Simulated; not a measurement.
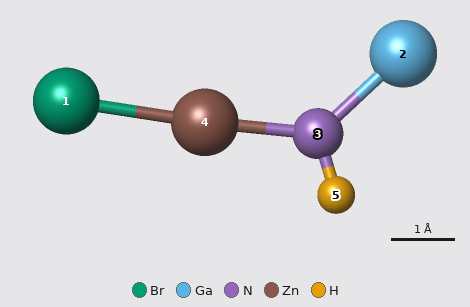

Figure 1. The structure as given in the input (ball-and-stick view, seen on its broad side; atoms are numbered from 1 in the order of the input). Sticks mark near contacts. Bond lengths as drawn: Br–Zn 2.23 Å, Ga–N 1.87 Å, H–N 1.02 Å and N–Zn 1.82 Å.

Molecular dynamics, with input and output: GaZnNHBr (part 1 of 2)

GaZnNHBr, computed with RKS BLYP-d3bj/6-31G*.

The geometry comes from this level: PBE0-D4/def2-TZVP. Figures and captions count atoms from 1; the log counts them from 0 in places.

Input
```yaml
crystal:
  periodic: [false, false, false]
  atoms:
    - {symbol: Br, position_ang: [-2.920919, -0.330516, -1.249643]}
    - {symbol: Ga, position_ang: [1.515913, -0.349346, 1.900347]}
    - {symbol: N, position_ang: [0.823695, 0.117150, 0.223287]}
    - {symbol: Zn, position_ang: [-0.839103, -0.061429, -0.482565]}
    - {symbol: H, position_ang: [1.470413, 0.550540, -0.432827]}
basis:
  gaussian: {orbitals: "6-31G*"}
hamiltonian: {xc: {name: BLYP}, dispersion: d3bj}
md: {timestep: 1 fs, n_steps: 50, ensemble: nve, temperature: 500, initial_velocities: maxwell_boltzmann, seed: 309}
```

Launched with:
```bash
dft run in.yaml --threads 4 --pin off --events-out ev --progress --plain --max-ram 10444MiB
```

Log
```
Functional definition: BLYP
  name "BLYP"
  cite "Becke, Phys. Rev. A 38, 3098 (1988) doi:10.1103/PhysRevA.38.3098"
  cite "Lee, Yang & Parr, Phys. Rev. B 37, 785 (1988) doi:10.1103/PhysRevB.37.785"
  parameter beta = 0.0042
  parameter a = 0.04918
  parameter b = 0.132
  parameter c = 0.2533
  parameter d = 0.349
  exchange = b88_x(beta = beta)
  correlation = lyp_c(a = a, b = b, c = c, d = d)
1348 factors; their error is unknown
mean field evaluation 1: about -172316.2437 eV, gradient 9.8e1 eV
mean field evaluation 2: about -172208.0613 eV, gradient 1.9e2 eV
mean field evaluation 4: about -172330.5747 eV, gradient 3.8e1 eV
mean field evaluation 8: about -172332.9420 eV, gradient 1.8e-1 eV
mean field evaluation 16: about -172332.9190 eV, gradient 1.7e-3 eV
mean field -172332.91902560 eV, -6333.1179627427 hartree, gradient 2.4e-5 eV, S^2 0.000000; 0 other end points of the search recorded, 0 dependent functions left out
the calculation of the forces begins
reference -172332.91934925 eV, -6333.1179746368 hartree; 52, 52 occupied and 71, 71 virtual orbitals, 1348 factors
md step     0: t =     0.00 fs  T =   500.0 K  F+E_penalty+E_count = -172333.23782932 eV  E_kin = 0.193890 eV  conserved = -172333.04393932 eV  (30 SCF iters)
these checks for a lower state are left out or cut short: starts, cluster_reference, orbital_swaps, neighbouring_geometries, increment
1348 factors; their error is unknown
mean field -172332.87985843 eV, -6333.1165233758 hartree, gradient 1.8e-5 eV, S^2 0.000000; 0 other end points of the search recorded, 0 dependent functions left out
the calculation of the forces begins
reference -172332.88018169 eV, -6333.1165352554 hartree; 52, 52 occupied and 71, 71 virtual orbitals, 1348 factors
md step     1: t =     1.00 fs  T =   406.7 K  F+E_penalty+E_count = -172333.19858422 eV  E_kin = 0.157696 eV  conserved = -172333.04088783 eV  (31 SCF iters, 3 dispersion substeps)
[... from here on the SCF iterations and repeated set-up lines of each step are left out, up to the last step ...]
md step     2: t =     2.00 fs  T =   343.6 K  F+E_penalty+E_count = -172333.17269681 eV  E_kin = 0.133236 eV  conserved = -172333.03946082 eV  (31 SCF iters, 3 dispersion substeps)
md step     3: t =     3.00 fs  T =   353.1 K  F+E_penalty+E_count = -172333.17933089 eV  E_kin = 0.136922 eV  conserved = -172333.04240861 eV  (31 SCF iters, 3 dispersion substeps)
md step     4: t =     4.00 fs  T =   347.9 K  F+E_penalty+E_count = -172333.17874465 eV  E_kin = 0.134909 eV  conserved = -172333.04383538 eV  (32 SCF iters, 3 dispersion substeps)
md step     5: t =     5.00 fs  T =   273.1 K  F+E_penalty+E_count = -172333.14802645 eV  E_kin = 0.105918 eV  conserved = -172333.04210884 eV  (32 SCF iters, 3 dispersion substeps)
md step     6: t =     6.00 fs  T =   180.3 K  F+E_penalty+E_count = -172333.11002620 eV  E_kin = 0.069912 eV  conserved = -172333.04011382 eV  (32 SCF iters, 3 dispersion substeps)
md step     7: t =     7.00 fs  T =   141.8 K  F+E_penalty+E_count = -172333.09468159 eV  E_kin = 0.054986 eV  conserved = -172333.03969529 eV  (32 SCF iters, 3 dispersion substeps)
md step     8: t =     8.00 fs  T =   173.8 K  F+E_penalty+E_count = -172333.10851007 eV  E_kin = 0.067403 eV  conserved = -172333.04110696 eV  (32 SCF iters, 3 dispersion substeps)
md step     9: t =     9.00 fs  T =   223.6 K  F+E_penalty+E_count = -172333.12992158 eV  E_kin = 0.086708 eV  conserved = -172333.04321370 eV  (32 SCF iters, 3 dispersion substeps)
md step    10: t =    10.00 fs  T =   221.7 K  F+E_penalty+E_count = -172333.12915088 eV  E_kin = 0.085962 eV  conserved = -172333.04318900 eV  (32 SCF iters, 3 dispersion substeps)
md step    11: t =    11.00 fs  T =   180.1 K  F+E_penalty+E_count = -172333.10993859 eV  E_kin = 0.069857 eV  conserved = -172333.04008131 eV  (32 SCF iters, 3 dispersion substeps)
md step    12: t =    12.00 fs  T =   197.1 K  F+E_penalty+E_count = -172333.11590012 eV  E_kin = 0.076443 eV  conserved = -172333.03945745 eV  (32 SCF iters, 3 dispersion substeps)
md step    13: t =    13.00 fs  T =   289.7 K  F+E_penalty+E_count = -172333.15509828 eV  E_kin = 0.112359 eV  conserved = -172333.04273965 eV  (32 SCF iters, 3 dispersion substeps)
md step    14: t =    14.00 fs  T =   357.2 K  F+E_penalty+E_count = -172333.18237653 eV  E_kin = 0.138521 eV  conserved = -172333.04385556 eV  (32 SCF iters, 3 dispersion substeps)
md step    15: t =    15.00 fs  T =   351.9 K  F+E_penalty+E_count = -172333.17852467 eV  E_kin = 0.136443 eV  conserved = -172333.04208212 eV  (32 SCF iters, 3 dispersion substeps)
md step    16: t =    16.00 fs  T =   327.4 K  F+E_penalty+E_count = -172333.16730188 eV  E_kin = 0.126953 eV  conserved = -172333.04034930 eV  (32 SCF iters, 3 dispersion substeps)
md step    17: t =    17.00 fs  T =   346.9 K  F+E_penalty+E_count = -172333.17478205 eV  E_kin = 0.134525 eV  conserved = -172333.04025739 eV  (32 SCF iters, 3 dispersion substeps)
md step    18: t =    18.00 fs  T =   413.7 K  F+E_penalty+E_count = -172333.20233800 eV  E_kin = 0.160430 eV  conserved = -172333.04190752 eV  (31 SCF iters, 3 dispersion substeps)
md step    19: t =    19.00 fs  T =   466.5 K  F+E_penalty+E_count = -172333.22484064 eV  E_kin = 0.180885 eV  conserved = -172333.04395566 eV  (32 SCF iters, 3 dispersion substeps)
md step    20: t =    20.00 fs  T =   439.9 K  F+E_penalty+E_count = -172333.21401289 eV  E_kin = 0.170588 eV  conserved = -172333.04342449 eV  (32 SCF iters, 3 dispersion substeps)
md step    21: t =    21.00 fs  T =   364.0 K  F+E_penalty+E_count = -172333.18120182 eV  E_kin = 0.141142 eV  conserved = -172333.04005997 eV  (32 SCF iters, 3 dispersion substeps)
md step    22: t =    22.00 fs  T =   343.9 K  F+E_penalty+E_count = -172333.17333298 eV  E_kin = 0.133345 eV  conserved = -172333.03998790 eV  (32 SCF iters, 3 dispersion substeps)
md step    23: t =    23.00 fs  T =   382.0 K  F+E_penalty+E_count = -172333.19142669 eV  E_kin = 0.148142 eV  conserved = -172333.04328419 eV  (32 SCF iters, 3 dispersion substeps)
md step    24: t =    24.00 fs  T =   376.3 K  F+E_penalty+E_count = -172333.18970291 eV  E_kin = 0.145919 eV  conserved = -172333.04378413 eV  (32 SCF iters, 3 dispersion substeps)
md step    25: t =    25.00 fs  T =   298.5 K  F+E_penalty+E_count = -172333.15740528 eV  E_kin = 0.115739 eV  conserved = -172333.04166672 eV  (32 SCF iters, 3 dispersion substeps)
md step    26: t =    26.00 fs  T =   216.3 K  F+E_penalty+E_count = -172333.12383115 eV  E_kin = 0.083872 eV  conserved = -172333.03995938 eV  (32 SCF iters, 3 dispersion substeps)
md step    27: t =    27.00 fs  T =   193.1 K  F+E_penalty+E_count = -172333.11493748 eV  E_kin = 0.074877 eV  conserved = -172333.04006079 eV  (32 SCF iters, 3 dispersion substeps)
md step    28: t =    28.00 fs  T =   225.2 K  F+E_penalty+E_count = -172333.12918273 eV  E_kin = 0.087318 eV  conserved = -172333.04186448 eV  (32 SCF iters, 3 dispersion substeps)
md step    29: t =    29.00 fs  T =   246.9 K  F+E_penalty+E_count = -172333.13944437 eV  E_kin = 0.095751 eV  conserved = -172333.04369358 eV  (32 SCF iters, 3 dispersion substeps)
md step    30: t =    30.00 fs  T =   202.6 K  F+E_penalty+E_count = -172333.12115609 eV  E_kin = 0.078583 eV  conserved = -172333.04257274 eV  (32 SCF iters, 3 dispersion substeps)
md step    31: t =    31.00 fs  T =   139.2 K  F+E_penalty+E_count = -172333.09337000 eV  E_kin = 0.053979 eV  conserved = -172333.03939084 eV  (32 SCF iters, 3 dispersion substeps)
md step    32: t =    32.00 fs  T =   153.2 K  F+E_penalty+E_count = -172333.09962111 eV  E_kin = 0.059415 eV  conserved = -172333.04020595 eV  (32 SCF iters, 3 dispersion substeps)
md step    33: t =    33.00 fs  T =   221.3 K  F+E_penalty+E_count = -172333.12913283 eV  E_kin = 0.085802 eV  conserved = -172333.04333086 eV  (32 SCF iters, 3 dispersion substeps)
md step    34: t =    34.00 fs  T =   243.1 K  F+E_penalty+E_count = -172333.13760325 eV  E_kin = 0.094262 eV  conserved = -172333.04334125 eV  (33 SCF iters, 3 dispersion substeps)
md step    35: t =    35.00 fs  T =   206.0 K  F+E_penalty+E_count = -172333.12116762 eV  E_kin = 0.079867 eV  conserved = -172333.04130056 eV  (32 SCF iters, 3 dispersion substeps)
md step    36: t =    36.00 fs  T =   176.7 K  F+E_penalty+E_count = -172333.10847649 eV  E_kin = 0.068525 eV  conserved = -172333.03995155 eV  (32 SCF iters, 3 dispersion substeps)
md step    37: t =    37.00 fs  T =   205.6 K  F+E_penalty+E_count = -172333.12008848 eV  E_kin = 0.079728 eV  conserved = -172333.04036084 eV  (32 SCF iters, 3 dispersion substeps)
md step    38: t =    38.00 fs  T =   276.8 K  F+E_penalty+E_count = -172333.14962117 eV  E_kin = 0.107347 eV  conserved = -172333.04227438 eV  (32 SCF iters, 3 dispersion substeps)
md step    39: t =    39.00 fs  T =   321.2 K  F+E_penalty+E_count = -172333.16847492 eV  E_kin = 0.124561 eV  conserved = -172333.04391361 eV  (32 SCF iters, 3 dispersion substeps)
md step    40: t =    40.00 fs  T =   291.2 K  F+E_penalty+E_count = -172333.15538521 eV  E_kin = 0.112933 eV  conserved = -172333.04245195 eV  (32 SCF iters, 3 dispersion substeps)
md step    41: t =    41.00 fs  T =   244.9 K  F+E_penalty+E_count = -172333.13436799 eV  E_kin = 0.094957 eV  conserved = -172333.03941102 eV  (32 SCF iters, 3 dispersion substeps)
md step    42: t =    42.00 fs  T =   274.0 K  F+E_penalty+E_count = -172333.14695168 eV  E_kin = 0.106271 eV  conserved = -172333.04068094 eV  (32 SCF iters, 3 dispersion substeps)
md step    43: t =    43.00 fs  T =   341.3 K  F+E_penalty+E_count = -172333.17608548 eV  E_kin = 0.132364 eV  conserved = -172333.04372144 eV  (32 SCF iters, 3 dispersion substeps)
md step    44: t =    44.00 fs  T =   347.1 K  F+E_penalty+E_count = -172333.17805197 eV  E_kin = 0.134612 eV  conserved = -172333.04343956 eV  (33 SCF iters, 3 dispersion substeps)
md step    45: t =    45.00 fs  T =   288.7 K  F+E_penalty+E_count = -172333.15325767 eV  E_kin = 0.111969 eV  conserved = -172333.04128908 eV  (32 SCF iters, 3 dispersion substeps)
md step    46: t =    46.00 fs  T =   238.3 K  F+E_penalty+E_count = -172333.13238464 eV  E_kin = 0.092419 eV  conserved = -172333.03996591 eV  (32 SCF iters, 3 dispersion substeps)
md step    47: t =    47.00 fs  T =   245.7 K  F+E_penalty+E_count = -172333.13574654 eV  E_kin = 0.095290 eV  conserved = -172333.04045644 eV  (32 SCF iters, 3 dispersion substeps)
md step    48: t =    48.00 fs  T =   292.1 K  F+E_penalty+E_count = -172333.15571386 eV  E_kin = 0.113290 eV  conserved = -172333.04242413 eV  (32 SCF iters, 3 dispersion substeps)
md step    49: t =    49.00 fs  T =   307.0 K  F+E_penalty+E_count = -172333.16296607 eV  E_kin = 0.119055 eV  conserved = -172333.04391071 eV  (32 SCF iters, 3 dispersion substeps)
these checks for a lower state are left out or cut short: starts, cluster_reference, orbital_swaps, neighbouring_geometries, increment
1348 factors; their error is unknown
mean field -172332.82092912 eV, -6333.1143577638 hartree, gradient 5.2e-6 eV, S^2 0.000000; 0 other end points of the search recorded, 0 dependent functions left out
the calculation of the forces begins
reference -172332.82125071 eV, -6333.1143695820 hartree; 52, 52 occupied and 71, 71 virtual orbitals, 1348 factors
1348 factors; their error is unknown
mean field evaluation 416: about -172332.8209 eV, gradient 7.9e-6 eV
mean field -172332.82092912 eV, -6333.1143577638 hartree, gradient 7.9e-6 eV, S^2 0.000000; 1 other end points of the search recorded, 0 dependent functions left out
the calculation of the forces begins
reference -172332.82125071 eV, -6333.1143695820 hartree; 52, 52 occupied and 71, 71 virtual orbitals, 1348 factors
md step    50: t =    50.00 fs  T =   248.6 K  F+E_penalty+E_count = -172333.13851623 eV  E_kin = 0.096401 eV  conserved = -172333.04211550 eV  (31 SCF iters, 3 dispersion substeps)
```

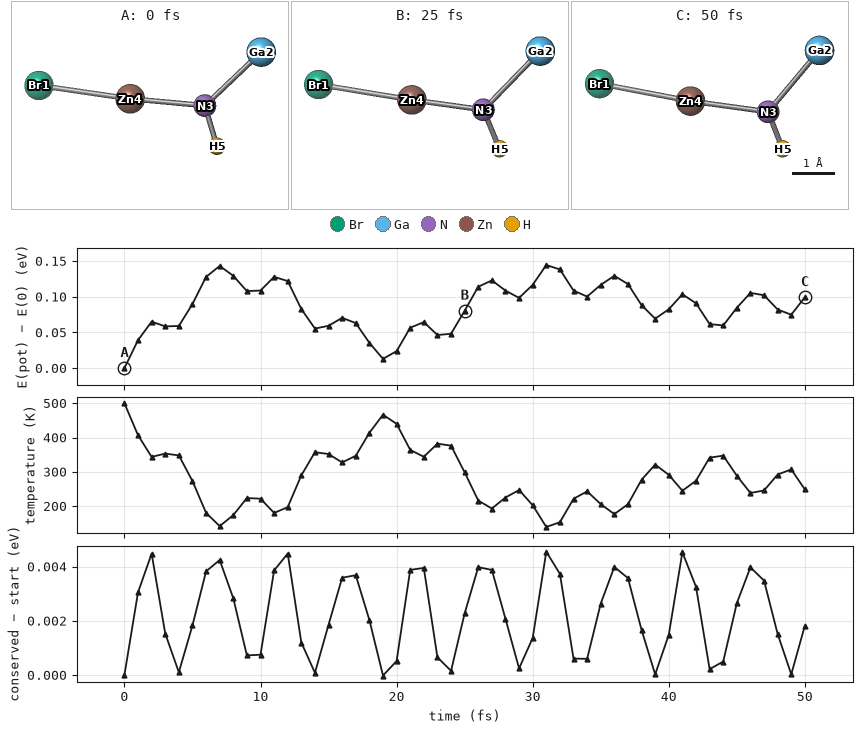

Figure 2. Frames of the molecular dynamics (ball-and-stick, seen on its broad side) above the curves, on which the letters mark them. The trajectory kept here has 51 frames over 50 fs. The temperature starts at 500 K, ranges from 139 to 500 K and averages 248 K over the second half. The potential energy ends 0.099 eV above its first value. The conserved quantity stays within 0.0046 eV. After an unweighted best fit of the last frame on the first, the root-mean-square displacement is 0.12 Å.

```
Total energy: -172333.13883782 eV, -6333.1260406930 hartree
Atom 0 at    -2.927926    -0.339198    -1.206371 Å, force     0.106557    -0.025991     0.057955 eV/Å
Atom 1 at     1.464326    -0.364359     1.912851 Å, force     0.031292     0.033722    -0.157706 eV/Å
Atom 2 at     0.951413     0.189893     0.139315 Å, force    -2.028030    -1.206223     0.456585 eV/Å
Atom 3 at    -0.803018    -0.056016    -0.532676 Å, force     1.321057     0.322528     0.323361 eV/Å
Atom 4 at     1.478825     0.915298    -0.310745 Å, force     0.569125     0.875964    -0.680196 eV/Å
Dipole moment:     0.423414     0.191006     0.067557 e Å
```

Trajectory as extended XYZ (Å, eV, eV/Å), 51 frames, from step=0 to step=50
```
5
Properties=species:S:1:pos:R:3:forces:R:3 step=0 time_fs=0.0 energy=-172333.23783 temperature=500.0
Br   -2.9209   -0.3305   -1.2496   -0.0536  -0.0160   0.0034
Ga    1.5159   -0.3493    1.9003    0.2690  -0.1749   0.6354
N     0.8237    0.1172    0.2233   -0.8507  -0.1226  -0.2813
Zn   -0.8391   -0.0614   -0.4826    0.2255   0.0458   0.0406
H     1.4704    0.5505   -0.4328    0.4098   0.2677  -0.3982
5
Properties=species:S:1:pos:R:3:forces:R:3 step=1 time_fs=1.0 energy=-172333.19858 temperature=406.7
Br   -2.9218   -0.3307   -1.2491   -0.0280  -0.0125   0.0103
Ga    1.5140   -0.3491    1.8987    0.3341  -0.2296   0.8141
N     0.8342    0.1164    0.2290   -1.7668  -0.5637   0.1405
Zn   -0.8380   -0.0614   -0.4831    0.3707   0.0529   0.1184
H     1.4580    0.5575   -0.4082    1.0900   0.7529  -1.0833
5
Properties=species:S:1:pos:R:3:forces:R:3 step=2 time_fs=2.0 energy=-172333.17270 temperature=343.6
Br   -2.9228   -0.3309   -1.2486   -0.0039  -0.0091   0.0169
Ga    1.5121   -0.3488    1.8972    0.4024  -0.2831   0.9919
N     0.8436    0.1152    0.2349   -2.1462  -0.6768   0.0674
Zn   -0.8368   -0.0614   -0.4836    0.4913   0.0598   0.1782
H     1.4561    0.5716   -0.3938    1.2564   0.9093  -1.2544
5
Properties=species:S:1:pos:R:3:forces:R:3 step=3 time_fs=3.0 energy=-172333.17933 temperature=353.1
Br   -2.9237   -0.3311   -1.2481    0.0188  -0.0060   0.0231
Ga    1.5103   -0.3486    1.8959    0.4735  -0.3336   1.1657
N     0.8514    0.1136    0.2408   -1.8675  -0.3130  -0.6291
Zn   -0.8355   -0.0614   -0.4841    0.5869   0.0672   0.2194
H     1.4661    0.5944   -0.3915    0.7883   0.5853  -0.7791
5
Properties=species:S:1:pos:R:3:forces:R:3 step=4 time_fs=4.0 energy=-172333.17875 temperature=347.9
Br   -2.9246   -0.3313   -1.2475    0.0407  -0.0030   0.0294
Ga    1.5085   -0.3485    1.8946    0.5428  -0.3791   1.3284
N     0.8580    0.1118    0.2463   -1.2944   0.2959  -1.5725
Zn   -0.8342   -0.0613   -0.4845    0.6603   0.0754   0.2453
H     1.4838    0.6228   -0.3967    0.0506   0.0108  -0.0306
5
Properties=species:S:1:pos:R:3:forces:R:3 step=5 time_fs=5.0 energy=-172333.14803 temperature=273.1
Br   -2.9256   -0.3316   -1.2470    0.0629  -0.0001   0.0362
Ga    1.5068   -0.3484    1.8936    0.6032  -0.4180   1.4701
N     0.8637    0.1101    0.2507   -0.8158   0.8400  -2.3514
Zn   -0.8328   -0.0613   -0.4849    0.7147   0.0835   0.2604
H     1.5019    0.6514   -0.4021   -0.5649  -0.5053   0.5847
5
Properties=species:S:1:pos:R:3:forces:R:3 step=6 time_fs=6.0 energy=-172333.11003 temperature=180.3
Br   -2.9265   -0.3318   -1.2465    0.0860   0.0027   0.0440
Ga    1.5052   -0.3483    1.8928    0.6475  -0.4493   1.5810
N     0.8688    0.1091    0.2534   -0.5784   1.1720  -2.8044
Zn   -0.8312   -0.0612   -0.4853    0.7521   0.0900   0.2683
H     1.5145    0.6751   -0.4020   -0.9072  -0.8154   0.9111
5
Properties=species:S:1:pos:R:3:forces:R:3 step=7 time_fs=7.0 energy=-172333.09468 temperature=141.8
Br   -2.9274   -0.3320   -1.2459    0.1105   0.0052   0.0528
Ga    1.5037   -0.3483    1.8922    0.6715  -0.4721   1.6537
N     0.8735    0.1088    0.2543   -0.5896   1.2583  -2.9188
Zn   -0.8296   -0.0611   -0.4857    0.7737   0.0944   0.2710
H     1.5186    0.6910   -0.3931   -0.9660  -0.8858   0.9413
5
Properties=species:S:1:pos:R:3:forces:R:3 step=8 time_fs=8.0 energy=-172333.10851 temperature=173.8
Br   -2.9283   -0.3322   -1.2454    0.1362   0.0076   0.0629
Ga    1.5023   -0.3484    1.8918    0.6735  -0.4858   1.6840
N     0.8778    0.1094    0.2531   -0.8426   1.0822  -2.7042
Zn   -0.8278   -0.0610   -0.4860    0.7803   0.0964   0.2683
H     1.5133    0.6984   -0.3753   -0.7475  -0.7004   0.6891
5
Properties=species:S:1:pos:R:3:forces:R:3 step=9 time_fs=9.0 energy=-172333.12992 temperature=223.6
Br   -2.9292   -0.3324   -1.2448    0.1632   0.0096   0.0739
Ga    1.5009   -0.3486    1.8917    0.6557  -0.4903   1.6719
N     0.8815    0.1108    0.2500   -1.3373   0.6246  -2.1734
Zn   -0.8259   -0.0609   -0.4862    0.7720   0.0970   0.2589
H     1.5009    0.6991   -0.3508   -0.2537  -0.2409   0.1686
5
Properties=species:S:1:pos:R:3:forces:R:3 step=10 time_fs=10.0 energy=-172333.12915 temperature=221.7
Br   -2.9300   -0.3326   -1.2443    0.1909   0.0114   0.0856
Ga    1.4997   -0.3488    1.8918    0.6230  -0.4852   1.6215
N     0.8843    0.1126    0.2455   -1.9945  -0.0551  -1.4253
Zn   -0.8239   -0.0608   -0.4864    0.7478   0.0975   0.2401
H     1.4861    0.6975   -0.3247    0.4328   0.4315  -0.5220
5
Properties=species:S:1:pos:R:3:forces:R:3 step=11 time_fs=11.0 energy=-172333.10994 temperature=180.1
Br   -2.9308   -0.3328   -1.2437    0.2181   0.0128   0.0974
Ga    1.4985   -0.3491    1.8921    0.5823  -0.4701   1.5397
N     0.8857    0.1144    0.2400   -2.5200  -0.6767  -0.7585
Zn   -0.8218   -0.0606   -0.4866    0.7044   0.0992   0.2085
H     1.4754    0.7000   -0.3036    1.0152   1.0348  -1.0872
```

The run behind this (5 atoms in its input) took 65 s (wall time) on 4 threads of Arm Neoverse V2. The host was shared, and the program was a development build.
